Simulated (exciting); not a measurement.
# Sn L₃-edge absorption of SnS (Herzenbergite), all-electron BSE

Wanted: the near-edge spectrum and the bound core excitons at the Sn L₃ edge of SnS (Herzenbergite).

Calculated with exciting sodium; X-ray absorption, core-level Bethe-Salpeter equation, exchange and statically screened direct term, Tamm-Dancoff, all-electron LAPW+lo LDA.

The database entry behind the starting cell lists a temperature of 905 K, so it need not match the best structure at ambient conditions.

## (1) Set-up

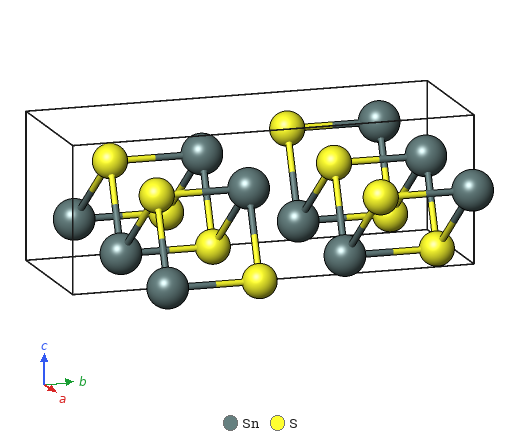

The starting structure, seen slightly off an axis (tin teal, sulfur yellow). 2×1×1 cells are drawn. This picture shows the conventional cell, with its axes. Some periodic images of atoms are drawn too.

As a file:

```
Sn S
1.0
     2.07400   -5.74000    0.00000
     2.07400    5.74000    0.00000
     0.00000    0.00000    4.17700
Sn S
2 2
Direct
  0.12000 0.88000 0.75000
  0.88000 0.12000 0.25000
  0.34900 0.65100 0.75000
  0.65100 0.34900 0.25000
```

Differences between curves are given as r.m.s. difference over r.m.s. height.

## (2) The self-consistent potential

The species files are the program's own, with muffin-tin radii set in the input.

The input, input.xml:

```
<input>
  <title>SnS</title>
  <structure speciespath="." autormt="false" epslat="1.0e-5">
    <crystal>
      <basevect>3.9192919818 -10.8470279534 0.0000000000</basevect>
      <basevect>3.9192919818 10.8470279534 0.0000000000</basevect>
      <basevect>0.0000000000 0.0000000000 7.8933860211</basevect>
    </crystal>
    <species speciesfile="Sn.xml" rmt="2.300">
      <atom coord="0.1200000000 0.8800000000 0.7500000000"/>
      <atom coord="0.8800000000 0.1200000000 0.2500000000"/>
    </species>
    <species speciesfile="S.xml" rmt="2.300">
      <atom coord="0.3490000000 0.6510000000 0.7500000000"/>
      <atom coord="0.6510000000 0.3490000000 0.2500000000"/>
    </species>
  </structure>
  <groundstate do="fromscratch" xctype="LDA_PW" ngridk="4 4 3" rgkmax="7" gmaxvr="14" nempty="8" swidth="0.001" maxscl="100" epsengy="1e-5"/>
</input>
```

Run with:

```
> OMP_NUM_THREADS=1 mpirun -n 2 exciting
```

Numbers of over 12 decimals in the logs are rounded to 6 here.

The log of the run:

```text
EXCITING SODIUM started
********************************************************************************
* Ground-state run starting from atomic densities                              *
********************************************************************************
+ Starting initialization                                                      +
[... lattice and species ...]
 Spin treatment                             :    spin-unpolarised
 Number of Bravais lattice symmetries       :       8
[...]
valence-band maximum at   14      0.5000  0.5000  0.3333
     conduction-band minimum at    7      0.5000  0.5000  0.0000
+ Self-consistent loop stopped                                                 +
 STATE.OUT is written
********************************************************************************
* Groundstate module stopped                                                   *
********************************************************************************
 Total time spent (seconds)                 :        40.81
| EXCITING SODIUM stopped                                                      =
[key lines of the parts left out:]
Total energy                               :    -13143.59141549
Fermi energy                               :         0.17391323
```

The job ended after 42 s (2 MPI ranks of Arm Neoverse V1, shared host).

The mesh shows a gap of 0.58 eV. Core levels (Dirac, from the valence top):

```
atom  level  energy (eV)
  Sn  2s1/2      -4367.2
  Sn  2p1/2      -4081.3
  Sn  2p3/2      -3851.0
  Sn  3s1/2       -838.4
  Sn  3p1/2       -722.1
  Sn  3p3/2       -680.0
  Sn  3d3/2       -473.7
  Sn  3d5/2       -465.0
  Sn  4s1/2       -128.7
```

## (3) A richer basis for the empty states

Each species file gets more local orbitals, built from u and its energy derivative at 0.15 Ha and u at 0.9 Ha.

input.xml is that of step 2.

The input, SPECIES.xml, added lines:

```
<lo l="L">  <!-- L = 0, 1, 2 -->
  <wf matchingOrder="0" trialEnergy="0.1500" searchE="false"/>
  <wf matchingOrder="1" trialEnergy="0.1500" searchE="false"/>
  <wf matchingOrder="0" trialEnergy="0.9000" searchE="false"/>
</lo>
```

Run with:

```
> OMP_NUM_THREADS=1 mpirun -n 2 exciting
```

The log of the run:

```text
EXCITING SODIUM started
********************************************************************************
* Ground-state run starting from atomic densities                              *
********************************************************************************
+ Starting initialization                                                      +
[... lattice and species ...]
 Spin treatment                             :    spin-unpolarised
 Number of Bravais lattice symmetries       :       8
[...]
valence-band maximum at   14      0.5000  0.5000  0.3333
     conduction-band minimum at    7      0.5000  0.5000  0.0000
+ Self-consistent loop stopped                                                 +
 STATE.OUT is written
********************************************************************************
* Groundstate module stopped                                                   *
********************************************************************************
 Total time spent (seconds)                 :        40.76
| EXCITING SODIUM stopped                                                      =
[key lines of the parts left out:]
Total energy                               :    -13143.59195068
Fermi energy                               :         0.17415140
```

The job ended after 42 s (2 MPI ranks).

Against the first ground state the total energy moves by -4 meV an atom and the gap by 0.00 eV.

## (4) Screening, kernels and BSE for Sn atom 1

The absorber has 1 S at 2.63 Å and 4 S at 2.96 Å (distorted square pyramidal, site symmetry m2m).

Changes to input.xml since step 3:

```diff
@@ -17,3 +17,19 @@
   </structure>
-  <groundstate do="fromscratch" xctype="LDA_PW" ngridk="4 4 3" rgkmax="7" gmaxvr="14" nempty="8" swidth="0.001" maxscl="100" epsengy="1e-5"/>
+  <groundstate do="skip" xctype="LDA_PW" ngridk="4 4 3" rgkmax="7" gmaxvr="14" nempty="8" swidth="0.001" maxscl="100" epsengy="1e-5"/>
+  <xs xstype="BSE" ngridk="3 3 3" ngridq="3 3 3" vkloff="0.097 0.273 0.493" rgkmax="7" nempty="38" gqmax="3" lmaxapwwf="5" lmaxemat="3" broad="0.05071" tevout="true">
+    <energywindow intv="141.102 142.719" points="439"/>
+    <screening screentype="full" nempty="64"/>
+    <BSE xas="true" xasspecies="1" xasatom="1" xasedge="L3" bsetype="singlet" nstlxas="1 34"/>
+    <qpointset>
+      <qpoint>0 0 0</qpoint>
+    </qpointset>
+    <plan>
+      <doonly task="xsgeneigvec"/>
+      <doonly task="writepmatxs"/>
+      <doonly task="scrgeneigvec"/>
+      <doonly task="scrwritepmat"/>
+      <doonly task="screen"/>
+      <doonly task="scrcoulint"/>
+    </plan>
+  </xs>
 </input>
```

The input, input.xml for the exchange start (cutoff and plan only):

```
  gqmax="2"
  <plan>
    <doonly task="exccoulint"/>
  </plan>
```

The input, input.xml for the last start (plan only):

```
  <plan>
    <doonly task="bse"/>
  </plan>
```

Run with:

```
> OMP_NUM_THREADS=1 mpirun -n 2 exciting
> OMP_NUM_THREADS=1 mpirun -n 2 exciting
> OMP_NUM_THREADS=2 exciting
```

The log of the run:

```text
| EXCITING SODIUM started for task xsgeneigvec ( 301)                          =
One-shot GS runs for BSE calculations
One-shot GS runs for k+qmt/2 grids
Info(xsgeneigvec): Generating eigenvectors for Q-point      1
Info(xsgeneigvec): Generation of eigenvectors finished
| EXCITING SODIUM started for task writepmatxs ( 320)                          =
Info(writepmatxs): Momentum matrix elements finished
| EXCITING SODIUM started for task scrgeneigvec ( 401)                         =
One-shot GS runs for BSE calculations
One-shot GS runs for k+qmt/2 grids
[...]
Info(setup_bse_block): Setting up RR part of hamiltonian
Info(setup_bse_block): Singlet spin state
Info(bse): Diagonalizing RR Hamiltonian (TDA)
Info(bse): Invoking Lapack routine ZHEEVR
      3672 eigen solutions found in the interval:
         i1=       1 i2=    3672
Info(bse): Writing excition energies and oscillator strengths to text file.
Info(makespectrum_dist): Making spectrum using formula for coupling with time reversed AR basis.
Info(makespectrum_dist): Using formalism for vanishing momentum transfer.
Info(writederived): Writing quantities derived from the macroscopic dielectric function.
Info(bselauncher): Spectrum finished for iqmt=  1
Info(bselauncher): All done for BSE type singlet
```

Wall time 23 min (2 MPI ranks).

Wall time by task: xsgeneigvec 6.9 s, writepmatxs 9.7 s, scrgeneigvec 5.3 s, scrwritepmat 3.9 s, screen 3.6 min, scrcoulint 4.7 min, exccoulint 13 min, bse 53 s.

The Sn L₃ spectrum of Sn atom 1 (energy from the Kohn–Sham onset, core level to the lowest empty state found on the meshes used, 3851.59 eV; the ground-state mesh sets it, and the shifted mesh has its lowest transition 0.49 eV above it; Im ε scaled to the maximum of the singlet run; cut below the end of the band set):

```
E (eV)  isotropic  ε ∥ a  ε ∥ b  ε ∥ c
  -7.0       0.03   0.03   0.03   0.03
  -6.0       0.03   0.03   0.03   0.03
  -5.0       0.04   0.04   0.04   0.04
  -4.0       0.05   0.05   0.04   0.05
  -3.0       0.06   0.06   0.05   0.06
  -2.0       0.08   0.08   0.07   0.08
  -1.0       0.11   0.12   0.09   0.11
   0.0       0.16   0.18   0.13   0.17
   1.0       0.22   0.23   0.20   0.23
   2.0       0.29   0.29   0.27   0.30
   3.0       0.36   0.37   0.34   0.37
   4.0       0.44   0.45   0.42   0.44
   5.0       0.54   0.55   0.55   0.53
   6.0       0.67   0.67   0.68   0.67
   7.0       0.76   0.74   0.77   0.76
   8.0       0.87   0.84   0.88   0.87
   9.0       0.97   0.97   0.96   0.98
  10.0       0.99   1.01   0.94   1.01
  11.0       0.97   0.99   0.92   0.98
  12.0       0.96   0.96   0.96   0.97
  13.0       0.98   0.97   0.99   0.98
  14.0       0.99   1.01   0.98   0.99
  15.0       0.99   1.02   0.94   1.00
  16.0       0.94   0.97   0.86   0.97
```

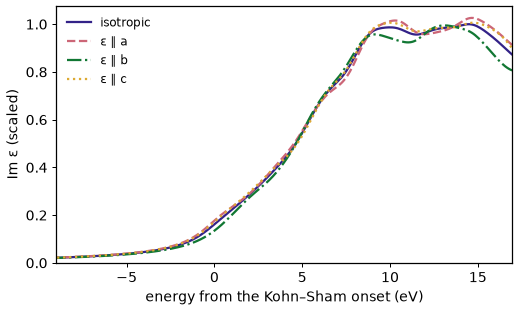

The Sn L₃ edge of Sn atom 1.

Maxima (height): 10.0 eV (0.99) and 14.4 eV (1.00).

The Hamiltonian has 3672 rows. The lowest groups of eigenvalues and the brightest ones, on the scale above (the program counts from the shifted mesh's onset, 0.49 eV higher). Core spinors bring spin-forbidden partners, so dark means forbidden by spin or by symmetry, and the shifted mesh splits states that symmetry would keep together:

```
energy (eV)  states within 10 meV  relative strength
      0.100                     4               0.27
      0.136                     4              0.014
      0.209                     4               0.21
      0.422                     4              0.025
      0.480                     4              0.049
      0.536                     4              0.021
      6.283                     4               0.74
      8.210                     8               0.56
      8.511                     4               0.67
      8.536                     4               1.00
      8.833                     4               0.74
     13.365                     8               0.72
     14.564                     8               0.57
```

## (5) Independent particles

Changes to input.xml since step 4:

```diff
@@ -21,3 +21,3 @@
     <screening screentype="full" nempty="64"/>
-    <BSE xas="true" xasspecies="1" xasatom="1" xasedge="L3" bsetype="singlet" nstlxas="1 34"/>
+    <BSE xas="true" xasspecies="1" xasatom="1" xasedge="L3" bsetype="IP" nstlxas="1 34"/>
     <qpointset>
@@ -26,8 +26,3 @@
     <plan>
-      <doonly task="xsgeneigvec"/>
-      <doonly task="writepmatxs"/>
-      <doonly task="scrgeneigvec"/>
-      <doonly task="scrwritepmat"/>
-      <doonly task="screen"/>
-      <doonly task="scrcoulint"/>
+      <doonly task="bse"/>
     </plan>
```

Run with:

```
> OMP_NUM_THREADS=2 exciting
```

The log of the run:

```text
| EXCITING SODIUM started for task bse ( 445)                                  =
Info(bselauncher): Init time:    0.980954
Info(bselauncher): Setting up and diagonalizing BSE Hamiltonian.
Info(bselauncher): Using momentum transfer vectors from list :   1 to  1
Info(bselauncher): Distributing qmt-points over   1 processes.
Info(bselauncher): BSE type: IP
Info(bselauncher): Momentum transfer list index: iqmt=  1
Info(bselauncher): Momentum transfer: vqmtl=   0.000   0.000   0.000
Info(bse): Inspecting occupations...
Info(setranges_modxs): Number of non-reduced k-points:       27
[...]
highest unoccupied state:  60
  Opening gap with a scissor of:      0.000/H      0.000/eV
Info(select_transitions): Number of participating transitions:    3672
Info(bse): Selecting transitions...
Info(bse):bsegap (eV):  3852.085045
Info(bse): IP requested, nothing much to do
Info(bse): Writing excition energies and oscillator strengths to text file.
Info(makespectrum_dist): Making spectrum using formula for coupling with time reversed AR basis.
Info(makespectrum_dist): Using formalism for vanishing momentum transfer.
Info(writederived): Writing quantities derived from the macroscopic dielectric function.
Info(bselauncher): Spectrum finished for iqmt=  1
Info(bselauncher): All done for BSE type IP
```

The job ended after 3 s (2 threads).

Maxima (height): no clear maximum. The spectrum differs from the singlet run by 20 % r.m.s. Moving the earlier curve by +2.2 eV leaves 8 %. The highest maximum lies at 15.9 eV (1.07), against 14.4 eV (1.00).

## (6) Exchange alone

Changes to input.xml since step 5:

```diff
@@ -21,3 +21,3 @@
     <screening screentype="full" nempty="64"/>
-    <BSE xas="true" xasspecies="1" xasatom="1" xasedge="L3" bsetype="IP" nstlxas="1 34"/>
+    <BSE xas="true" xasspecies="1" xasatom="1" xasedge="L3" bsetype="RPA" nstlxas="1 34"/>
     <qpointset>
```

Run with:

```
> OMP_NUM_THREADS=2 exciting
```

The log of the run:

```text
| EXCITING SODIUM started for task bse ( 445)                                  =
Info(bselauncher): Init time:    0.993271
Info(bselauncher): Setting up and diagonalizing BSE Hamiltonian.
Info(bselauncher): Using momentum transfer vectors from list :   1 to  1
Info(bselauncher): Distributing qmt-points over   1 processes.
Info(bselauncher): BSE type: RPA
Info(bselauncher): Momentum transfer list index: iqmt=  1
Info(bselauncher): Momentum transfer: vqmtl=   0.000   0.000   0.000
Info(bse): Inspecting occupations...
Info(setranges_modxs): Number of non-reduced k-points:       27
[...]
Info(setup_bse_block): Setting up RR part of hamiltonian
Info(setup_bse_block): Using RPA approximation
Info(bse): Diagonalizing RR Hamiltonian (TDA)
Info(bse): Invoking Lapack routine ZHEEVR
      3672 eigen solutions found in the interval:
         i1=       1 i2=    3672
Info(bse): Writing excition energies and oscillator strengths to text file.
Info(makespectrum_dist): Making spectrum using formula for coupling with time reversed AR basis.
Info(makespectrum_dist): Using formalism for vanishing momentum transfer.
Info(writederived): Writing quantities derived from the macroscopic dielectric function.
Info(bselauncher): Spectrum finished for iqmt=  1
Info(bselauncher): All done for BSE type RPA
```

The job ended after 56 s (2 threads).

Maxima (height): no clear maximum. The spectrum is that of the independent-particle run within 1 %.

## (7) Broadening

Changed against the first singlet run: half width (eV) from 1.38 to 4.14.

Changes to input.xml since step 6:

```diff
@@ -18,6 +18,6 @@
   <groundstate do="skip" xctype="LDA_PW" ngridk="4 4 3" rgkmax="7" gmaxvr="14" nempty="8" swidth="0.001" maxscl="100" epsengy="1e-5"/>
-  <xs xstype="BSE" ngridk="3 3 3" ngridq="3 3 3" vkloff="0.097 0.273 0.493" rgkmax="7" nempty="38" gqmax="3" lmaxapwwf="5" lmaxemat="3" broad="0.05071" tevout="true">
+  <xs xstype="BSE" ngridk="3 3 3" ngridq="3 3 3" vkloff="0.097 0.273 0.493" rgkmax="7" nempty="38" gqmax="3" lmaxapwwf="5" lmaxemat="3" broad="0.15214" tevout="true">
     <energywindow intv="141.102 142.719" points="439"/>
     <screening screentype="full" nempty="64"/>
-    <BSE xas="true" xasspecies="1" xasatom="1" xasedge="L3" bsetype="RPA" nstlxas="1 34"/>
+    <BSE xas="true" xasspecies="1" xasatom="1" xasedge="L3" bsetype="singlet" nstlxas="1 34"/>
     <qpointset>
```

Run with:

```
> OMP_NUM_THREADS=2 exciting
```

The log of the run:

```text
| EXCITING SODIUM started for task bse ( 445)                                  =
Info(bselauncher): Init time:    0.987609
Info(bselauncher): Setting up and diagonalizing BSE Hamiltonian.
Info(bselauncher): Using momentum transfer vectors from list :   1 to  1
Info(bselauncher): Distributing qmt-points over   1 processes.
Info(bselauncher): BSE type: singlet
Info(bselauncher): Momentum transfer list index: iqmt=  1
Info(bselauncher): Momentum transfer: vqmtl=   0.000   0.000   0.000
Info(bse): Inspecting occupations...
[...]
Info(setup_bse_block): Setting up RR part of hamiltonian
Info(setup_bse_block): Singlet spin state
Info(bse): Diagonalizing RR Hamiltonian (TDA)
Info(bse): Invoking Lapack routine ZHEEVR
      3672 eigen solutions found in the interval:
         i1=       1 i2=    3672
Info(bse): Writing excition energies and oscillator strengths to text file.
Info(makespectrum_dist): Making spectrum using formula for coupling with time reversed AR basis.
Info(makespectrum_dist): Using formalism for vanishing momentum transfer.
Info(writederived): Writing quantities derived from the macroscopic dielectric function.
Info(bselauncher): Spectrum finished for iqmt=  1
Info(bselauncher): All done for BSE type singlet
```

Run time: 52 s. Hardware: 2 threads.

Against the singlet run the r.m.s. difference is 23 %. The highest maximum lies at 12.7 eV (0.76), against 14.4 eV (1.00). Only the width of each line changes; the area stays. A table step wider than the lines misses their tops.

```
E (eV)  first run  this run
 -12.0       0.02      0.05
 -11.0       0.02      0.05
 -10.0       0.02      0.05
  -9.0       0.02      0.06
  -8.0       0.02      0.07
  -7.0       0.03      0.08
  -6.0       0.03      0.09
  -5.0       0.04      0.10
  -4.0       0.05      0.12
  -3.0       0.06      0.14
  -2.0       0.08      0.16
  -1.0       0.11      0.19
   0.0       0.16      0.23
   1.0       0.22      0.27
   2.0       0.29      0.32
   3.0       0.36      0.38
   4.0       0.44      0.43
   5.0       0.54      0.49
   6.0       0.67      0.55
   7.0       0.76      0.61
   8.0       0.87      0.66
   9.0       0.97      0.70
  10.0       0.99      0.73
  11.0       0.97      0.75
  12.0       0.96      0.76
  13.0       0.98      0.76
  14.0       0.99      0.76
  15.0       0.99      0.74
  16.0       0.94      0.72
```

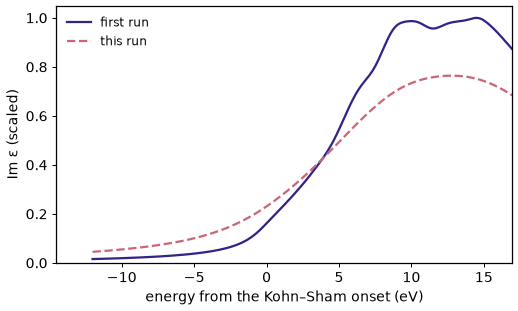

This run beside the first singlet run.

[end of part 1 of 2]

[Banner, clock and machine lines of the logs are left out without a mark of their own.]

[Logs are printed without paths, hosts, clocks, repeated set-up lines and the standing remarks that a program may print on its own settings, such as how far it seeks lower states.]

[Hosts, paths, dates, database ids (printed as entryN), source tags and the programs' standing remarks are cut or masked in the printed files.]
